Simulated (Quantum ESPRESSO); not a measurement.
# Al₂O₃ monolayer: projected density of states

Al₂O₃ monolayer, with a = 2.884 Å in the plane. An LDA calculation by Quantum ESPRESSO (a plane-wave cutoff of 544 eV and 12 × 12 × 1 k-points). The curves are smoothed (Gaussian, σ = 0.14 eV). Zero is the top of the valence band.

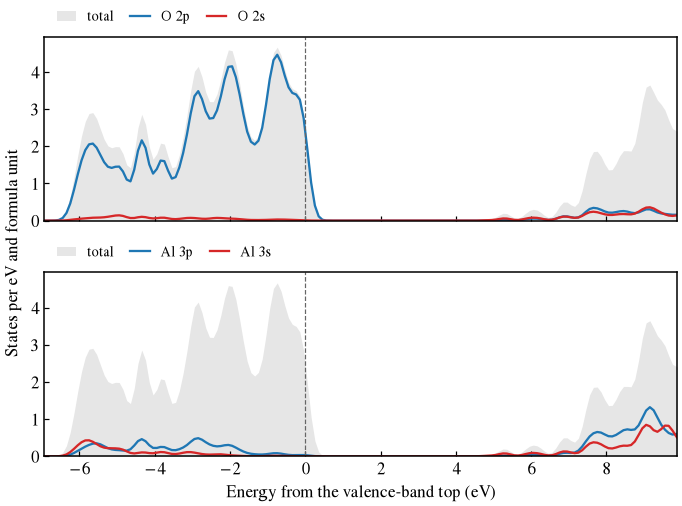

The uppermost 1 eV of the filled states is nearly all O 2p (96 %). A gap of 4.9 eV follows; the lowest empty states (up to 1.5 eV above the edge) are a mix of Al 3s (34 %), O 2s (28 %) and O 2p (16 %). The highest peak of filled states in the plot, at about −0.7 eV, is nearly all O 2p (96 %).

LDA as a rule gives too small a gap.

Measured cost of this study's runs, whether or not they are used above (LDA, Al2O3, 5 atoms, k-mesh 12×12×1, cutoff 544.2 eV), all on 4 MPI ranks of Arm Neoverse V1, shared host:

| program | run | wall time |
| --- | --- | --- |
| Quantum ESPRESSO's pw.x | SCF | 18 s |
| Quantum ESPRESSO's projwfc.x | projections | 0.85 s |

Each time is that of one step. Some steps read the files of earlier runs, which need not all be listed here.

[This study's Quantum ESPRESSO runs used version 7.5.]
